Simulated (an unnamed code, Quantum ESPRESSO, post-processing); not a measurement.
# Rh(100) under a row of overlayers, part 2 of 2

Aim: how a monolayer of each of several elements shifts the work function of Rh(100).

Quantum ESPRESSO 7.5; plane-wave DFT, PBEsol, GBRV ultrasoft pseudopotentials; geometry by the unnamed code with PAW datasets.

So far. Step 9 (Projections on atomic orbitals, Ag overlayer): The atomic orbitals miss 0.1 % of the occupied states; for empty states the projections can miss much more. Step 10 (Geometry from the unnamed code, Au overlayer): The relaxation lowers the energy by 11 meV an atom. Held were the atoms numbered 1, 2 and 3; the forces quoted are those on the free ones.

**11. Self-consistent run, Au overlayer**

Level of this step: plane-wave DFT, PBEsol, GBRV ultrasoft pseudopotentials (Quantum ESPRESSO 7.5).

Au.esm.in reads:

```
&control
  prefix = 'Au.esm'
  outdir = './out'
  pseudo_dir = './pseudo'
  calculation = 'scf'
  tprnfor = .true.
/
&system
  ibrav = 0
  nat = 6
  ntyp = 2
  ecutwfc = 40
  ecutrho = 200
  occupations = 'smearing'
  smearing = 'mv'
  degauss = 0.02
  assume_isolated = 'esm'
  esm_bc = 'bc1'
/
&electrons
  conv_thr = 1e-07
  mixing_beta = 0.4
  electron_maxstep = 120
  mixing_mode = 'local-TF'
/
ATOMIC_SPECIES
  Rh  102.9055  rh_pbesol_v1.4.uspp.F.UPF
  Au  196.9666  au_pbesol_v1.uspp.F.UPF
CELL_PARAMETERS angstrom
  2.68700576850000 0.00000000000000 0.00000000000000
  0.00000000000000 2.68700576850000 0.00000000000000
  0.00000000000000 0.00000000000000 26.60000000000000
ATOMIC_POSITIONS crystal
  Rh  0.000000000000 0.000000000000 -0.184337629046
  Rh  0.500000000000 0.500000000000 -0.112909057646
  Rh  0.000000000000 0.000000000000 -0.041480486246
  Rh  0.500000000000 0.500000000000 0.031960571372
  Rh  0.000000000000 0.000000000000 0.102343533512
  Au  0.500000000000 0.500000000000 0.184337629046
K_POINTS automatic
  10 10 1 0 0 0
```

The run is started by

```sh
> OMP_NUM_THREADS=1 mpirun -n 4 pw.x -nk 4 -in Au.esm.in > Au.esm.out
```

Numbers from this step:

```
free energy                                                    : -13202.8734 eV
Fermi energy                                                   : -5.306 eV
vacuum line at the lower end of the cell, over the Fermi level : 5.220 eV
vacuum line at the upper end of the cell, over the Fermi level : 5.391 eV
```

The potential energy, planar mean oscillates, so the rows of the table below give means over windows of 1.94 Å about each position, cut where the curve ends. Its maxima inside the range that stand out by 2 % of the span (Å: eV): -4.0: -2.88, -2.1: -3.29, -0.1: -2.45, 1.8: -3.40, 3.8: -0.271, 4.9: -1.49. Its minima: -4.9: -15.6, -3.0: -15.9, -1.1: -15.9, 0.9: -15.9, 2.8: -15.7, 4.4: -2.36, 5.3: -2.20.

Electrostatic potential energy of an electron; zero at the Fermi level. Table of potential energy, planar mean by z; means over each step:

```tsv
z (Å)	potential energy, planar mean (eV)
-12.33	5.22
-10.39	5.22
-8.45	5.21
-6.51	3.16
-4.57	-9.38
-2.63	-9.80
-0.69	-9.52
1.25	-9.93
3.19	-8.12
5.13	-1.14
7.07	4.99
9.01	5.39
10.95	5.39
12.89	5.39
```

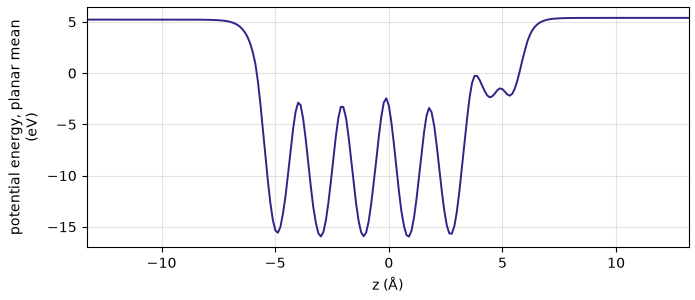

Potential energy, planar mean against z.

The covered face stands at 5.39 eV against 5.25 eV when clean.

Inside the slab this potential holds the local part of the pseudopotentials, which can be repulsive at the nuclei; only its value in the vacuum has a meaning of its own.

**12. Projections on atomic orbitals, Au overlayer**

Au.pdos.in reads:

```
&projwfc
  prefix = 'Au.esm'
  outdir = './out'
  filpdos = 'Au.pdos'
  Emin = -13.306
  Emax = -1.306
  DeltaE = 0.1
  ngauss = 0
  degauss = 0.01
/
```

The run is started by

```sh
> OMP_NUM_THREADS=1 mpirun -n 4 projwfc.x -in Au.pdos.in > Au.pdos.out
```

Numbers from this step:

```
spilling of the projection : 9.00e-4
```

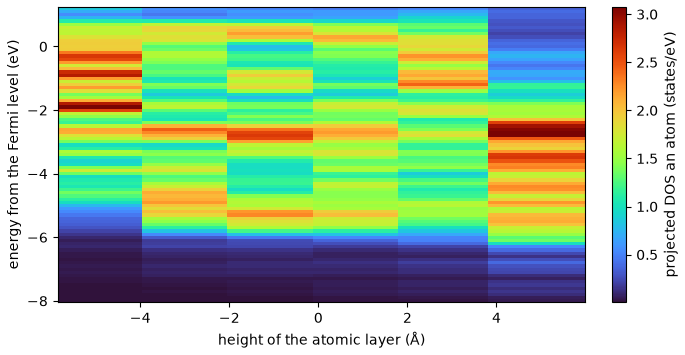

Projected DOS an atom over height of the atomic layer and energy from the Fermi level. Columns are the atomic layers from the bottom up.

The atomic orbitals miss 0.1 % of the occupied states; for empty states the projections can miss much more.

**13. Relaxation with the unnamed code, Pd overlayer**

Level of this step: plane-wave DFT, PBE, unnamed-code PAW (unnamed code).

System of this step: Rh(100), 5 layers, one monolayer of Pd on hollow sites. The cell holds 6 atoms: 5 Rh and 1 Pd. Cell: a = 2.687 Å, b = 2.687 Å, c = 26.600 Å, α = 90.0°, β = 90.0°, γ = 90.0°. It derives from Rh. Vacuum lies along c.

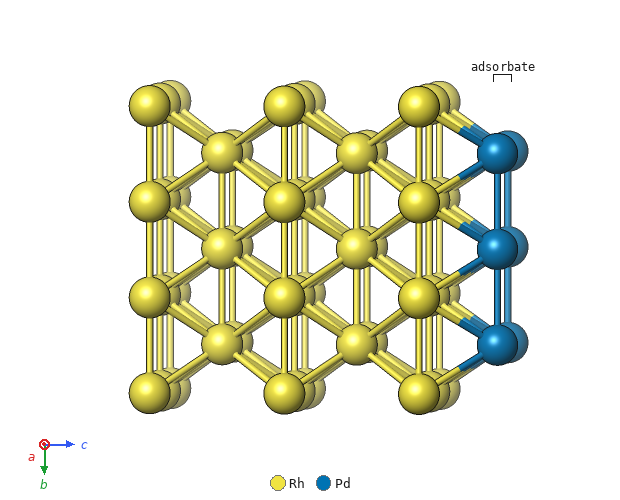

The cell of this step (rhodium yellow, palladium blue). 2×3×1 cells are drawn. Some periodic images of atoms are drawn too.

input.yaml reads:

```yaml
crystal:
  lattice:
    - [2.6870057685, 0.0, 0.0]
    - [0.0, 2.6870057685, 0.0]
    - [0.0, 0.0, 26.6]
  atoms:
    - { symbol: Rh, position: [0.0, 0.0, 0.3120300752] }
    - { symbol: Rh, position: [0.5, 0.5, 0.3834586466] }
    - { symbol: Rh, position: [0.0, 0.0, 0.454887218] }
    - { symbol: Rh, position: [0.5, 0.5, 0.5263157895] }
    - { symbol: Rh, position: [0.0, 0.0, 0.5977443609] }
    - { symbol: Pd, position: [0.5, 0.5, 0.6755748058] }
kpoints:
  mp_grid: { grid: [10, 10, 1] }
hamiltonian:
  xc: pbe
scf:
  occupations: { method: fermi_dirac, width: 0.1 }
  convergence: { dr2_threshold: 1.0e-08 }
efield:
  axis: 3
  dipole_correction: true
  ramp_position: 0.97
  ramp_width: 0.04
relax:
  f_tol: 0.01
  constraints: [{ sites: [0, 1, 2] }]
output:
  write_potential: true
  write_density: true
  volumetric_format: npy
```

The run is started by

```sh
> dft run input.yaml --threads 4 --pin off --max-ram 8192MiB --backend cpu --events-out ev --progress --plain --runs-dir out
```

Elapsed: 31 s, on 4 threads; peak memory 0.61 GiB; 2 min of CPU time.

The steps of the relaxation:

```tsv
step	energy less that of the first step (eV)	largest force component (eV/Å)
1	0.0000	0.4995
2	-0.0187	0.4373
3	-0.0345	0.0481
4	-0.0346	0.0045
```

Forces are held to the 8 operations that the run works with; a distortion that breaks them can't arise in this run.

The atoms that moved most (Å):

```tsv
atom	dx	dy	dz	length
Rh4	0.000	0.000	0.056	0.056
Pd6	0.000	0.000	-0.050	0.050
Rh5	0.000	0.000	0.043	0.043
```

The relaxed structure:

```cif
data_structure
_symmetry_space_group_name_H-M 'P 1'
_symmetry_Int_Tables_number 1
_cell_length_a 2.6870
_cell_length_b 2.6870
_cell_length_c 26.6000
_cell_angle_alpha 90.000
_cell_angle_beta 90.000
_cell_angle_gamma 90.000
_cell_volume 192.05
loop_
_atom_site_label
_atom_site_type_symbol
_atom_site_fract_x
_atom_site_fract_y
_atom_site_fract_z
_atom_site_occupancy
Rh1 Rh 0.00000 0.00000 0.31203 1
Rh2 Rh 0.50000 0.50000 0.38346 1
Rh3 Rh 0.00000 0.00000 0.45489 1
Rh4 Rh 0.50000 0.50000 0.52844 1
Rh5 Rh 0.00000 0.00000 0.59937 1
Pd6 Pd 0.50000 0.50000 0.67369 1
```

The relaxation lowers the energy by 6 meV an atom. Held were the atoms numbered 1, 2 and 3; the forces quoted are those on the free ones.

This step gave:

- free energy: -38985.5976 eV
- energy at zero smearing: -38985.4394 eV
- smearing term TS: 0.3164 eV
- Fermi energy: 6.714 eV
- work function of the upper face: 4.976 eV
- work function of the lower face: 5.073 eV
- dipole along the normal: 0.003890 e·Å

**14. Ground state, Pd overlayer**

Level of this step: plane-wave DFT, PBEsol, GBRV ultrasoft pseudopotentials (Quantum ESPRESSO 7.5).

Pd.esm.in reads:

```
&control
  prefix = 'Pd.esm'
  outdir = './out'
  pseudo_dir = './pseudo'
  calculation = 'scf'
  tprnfor = .true.
/
&system
  ibrav = 0
  nat = 6
  ntyp = 2
  ecutwfc = 40
  ecutrho = 200
  occupations = 'smearing'
  smearing = 'mv'
  degauss = 0.02
  assume_isolated = 'esm'
  esm_bc = 'bc1'
/
&electrons
  conv_thr = 1e-07
  mixing_beta = 0.4
  electron_maxstep = 120
  mixing_mode = 'local-TF'
/
ATOMIC_SPECIES
  Rh  102.9055  rh_pbesol_v1.4.uspp.F.UPF
  Pd  106.4200  pd_pbesol_v1.4.uspp.F.UPF
CELL_PARAMETERS angstrom
  2.68700576850000 0.00000000000000 0.00000000000000
  0.00000000000000 2.68700576850000 0.00000000000000
  0.00000000000000 0.00000000000000 26.60000000000000
ATOMIC_POSITIONS crystal
  Rh  0.000000000000 0.000000000000 -0.180831210301
  Rh  0.500000000000 0.500000000000 -0.109402638901
  Rh  0.000000000000 0.000000000000 -0.037974067501
  Rh  0.500000000000 0.500000000000 0.035578328785
  Rh  -0.000000000000 0.000000000000 0.106509218895
  Pd  0.500000000000 0.500000000000 0.180831210301
K_POINTS automatic
  10 10 1 0 0 0
```

The run is started by

```sh
> OMP_NUM_THREADS=1 mpirun -n 4 pw.x -nk 4 -in Pd.esm.in > Pd.esm.out
```

This step gave:

| Item | Value |
| --- | --- |
| free energy | -14344.0896 eV |
| Fermi energy | -5.163 eV |
| vacuum line at the lower end of the cell, over the Fermi level | 5.210 eV |
| vacuum line at the upper end of the cell, over the Fermi level | 5.117 eV |

The potential energy, planar mean oscillates, so the rows of the table below give means over windows of 1.94 Å about each position, cut where the curve ends. Its maxima inside the range that stand out by 2 % of the span (Å: eV): -3.9: -2.85, -2.0: -3.21, 0.0: -2.48, 1.9: -3.29, 3.9: -1.68. Its minima: -4.8: -15.5, -2.9: -15.9, -1.0: -15.9, 1.0: -15.9, 2.9: -15.7, 4.8: -10.5.

Electrostatic potential energy of an electron; zero at the Fermi level. The potential energy, planar mean by z; means over each step:

```tsv
z (Å)	potential energy, planar mean (eV)
-12.33	5.21
-10.39	5.21
-8.45	5.20
-6.51	3.61
-4.57	-9.29
-2.63	-9.75
-0.69	-9.54
1.25	-9.83
3.19	-9.10
5.13	-5.17
7.07	4.83
9.01	5.11
10.95	5.12
12.89	5.12
```

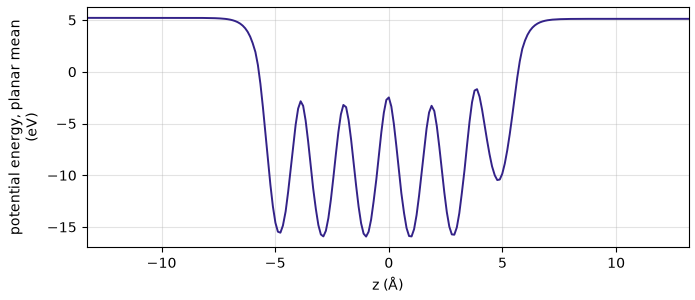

Potential energy, planar mean, plotted against z.

The covered face stands at 5.12 eV against 5.25 eV when clean.

Inside the slab this potential holds the local part of the pseudopotentials, which can be repulsive at the nuclei; only its value in the vacuum has a meaning of its own.

**15. Projected density of states, Pd overlayer**

Pd.pdos.in reads:

```
&projwfc
  prefix = 'Pd.esm'
  outdir = './out'
  filpdos = 'Pd.pdos'
  Emin = -13.163
  Emax = -1.163
  DeltaE = 0.1
  ngauss = 0
  degauss = 0.01
/
```

The run is started by

```sh
> OMP_NUM_THREADS=1 mpirun -n 4 projwfc.x -in Pd.pdos.in > Pd.pdos.out
```

This step gave:

```
spilling of the projection : 8.00e-4
```

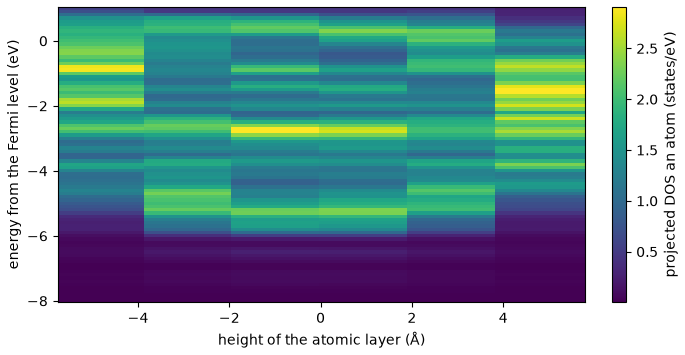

Projected DOS an atom over height of the atomic layer and energy from the Fermi level. Columns are the atomic layers from the bottom up.

The atomic orbitals miss 0.1 % of the occupied states; for empty states the projections can miss much more.

**16. The series side by side**

Against the clean face, with Pauling's electronegativity for orientation:

```tsv
overlayer	electronegativity	height over the top plane (Å)	change of work function (eV)	step from the unnamed code's dipole (eV)
Ag	1.93	2.17	-0.59	-0.61
Au	2.54	2.18	+0.14	+0.11
Pd	2.2	1.98	-0.13	-0.12
```

All levels:

```tsv
level	covered face (eV)	bare face (eV)	unnamed code, covered face (eV)	dipole by the unnamed code (e Å)
clean	5.25	5.217	5.082	-0.001068
Cu	-	-	4.449	0.02517
Ag	4.658	5.218	4.489	0.02327
Au	5.391	5.22	5.206	-0.005328
Pd	5.117	5.21	4.976	0.00389
```

**17. The arithmetic**

Under Ag the faces differ by -0.56 eV. By the Helmholtz relation p = −Δφ A/180.95 = +0.0223 e Å a cell, or +0.11 D; the unnamed code's dipole is +0.0233 e Å.

**18. What came out**

| Property | Result |
| --- | --- |
| work function of the clean face | 5.25 eV |
| change under Ag | -0.59 eV |
| change under Au | +0.14 eV |
| change under Pd | -0.13 eV |

What this shows: On a clean face of 5.25 eV the changes run from -0.59 eV (Ag) to +0.14 eV (Au) (PBEsol, GBRV ultrasoft). The changes follow electronegativity: the more electronegative the overlayer, the higher the work function. Of 4 overlayers planned, 3 are shown; the others were not run or did not converge. The bare face moves by 0.01 eV over the row; it should not move at all, so the changes above are uncertain by about as much. Full 1×1 monolayers on one site are model structures; at this coverage neighbours depolarise each other, and real layers may take other sites or reconstruct. The upper layers were relaxed under PBE at the tabulated lattice constant. Spin-orbit coupling is left out; depending on the atoms that carry the levels of interest, it can split and shift them by tenths of an eV to an eV or more.

Calculation against experiment:

```
                             quantity  measured  PBEsol, GBRV ultrasoft, clean
work function (clean (100) face) (eV)       5.3                5.25 (-0.05 eV)
```

Measured values from arxiv:1902.07811 (2019).

Verdict: The work function is off by -0.05 eV: good agreement. The grades are ours: good and fair within 3 and 7 % for the work function. Other measurements of the same face can differ from the value quoted by 0.1 to 0.2 eV.

[Logs are printed without paths, hosts, clocks, repeated set-up lines and the standing remarks that a program may print on its own settings, such as how far it seeks lower states.]

[Hosts, paths, dates, database ids (printed as entryN), source tags and the programs' standing remarks are cut or masked in the printed files.]

[Maps of the electrostatic potential energy from the unnamed code leave out the sawtooth potential of an applied field or a dipole correction, so their vacuum need not be flat; planar profiles and work functions include it.]
